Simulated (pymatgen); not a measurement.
# From the angles of a powder pattern to the lattice

The plot shows the powder lines of a cubic crystal, for neutrons of 1.909 Å. The first six lines stand at 2θ = 27.61°, 39.44°, 48.83°, 57.01°, 64.50° and 71.54°. What is the lattice, and how long is the edge of its cell?

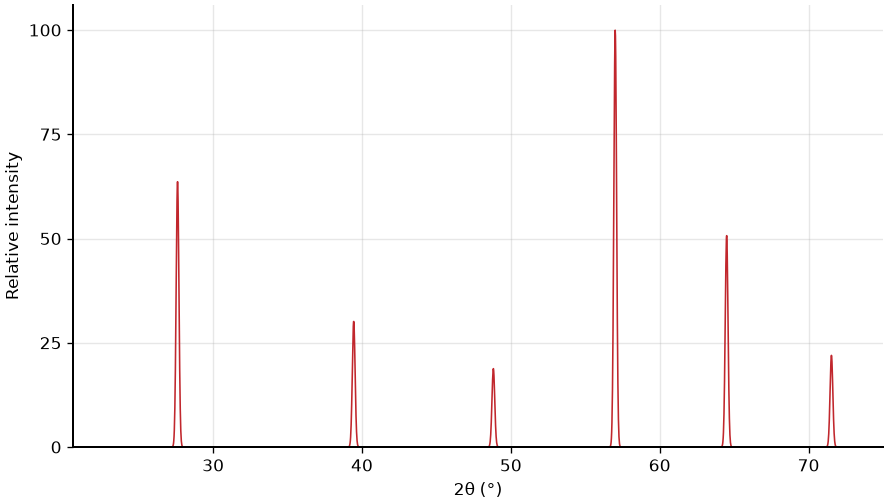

## Solution

For a cubic cell sin² θ = λ²(h² + k² + l²)/(4a²), so the values of sin² θ stand to each other as sums of three squares. Divided by the first they are whole numbers already:

| 2θ (°) | sin² θ | ratio to the first | whole number | hkl | a (Å) |
| --- | --- | --- | --- | --- | --- |
| 27.61 | 0.05694 | 1.000 | 1 | 100 | 4.000 |
| 39.44 | 0.11385 | 2.000 | 2 | 110 | 4.001 |
| 48.83 | 0.17085 | 3.001 | 3 | 111 | 4.000 |
| 57.01 | 0.22775 | 4.000 | 4 | 200 | 4.000 |
| 64.50 | 0.28474 | 5.001 | 5 | 210 | 4.000 |
| 71.54 | 0.34168 | 6.001 | 6 | 211 | 4.000 |

The sums are 1, 2, 3, 4, 5, 6. Lines such as (100), which mixes even and odd indices and has an odd sum, rule out both face and body centring, so the lattice is primitive. Each line then gives a = λ√(h² + k² + l²)/(2 sin θ); the mean is 4.000 Å. The pattern is a simulation for KNiF₃, whose cell in it measures 4.000 Å. Lines under 1 % of the strongest are left out.

Measured cost: 2.7 s on 1 thread of Arm Neoverse N1, shared host (pymatgen, neutron powder pattern, KNiF3).
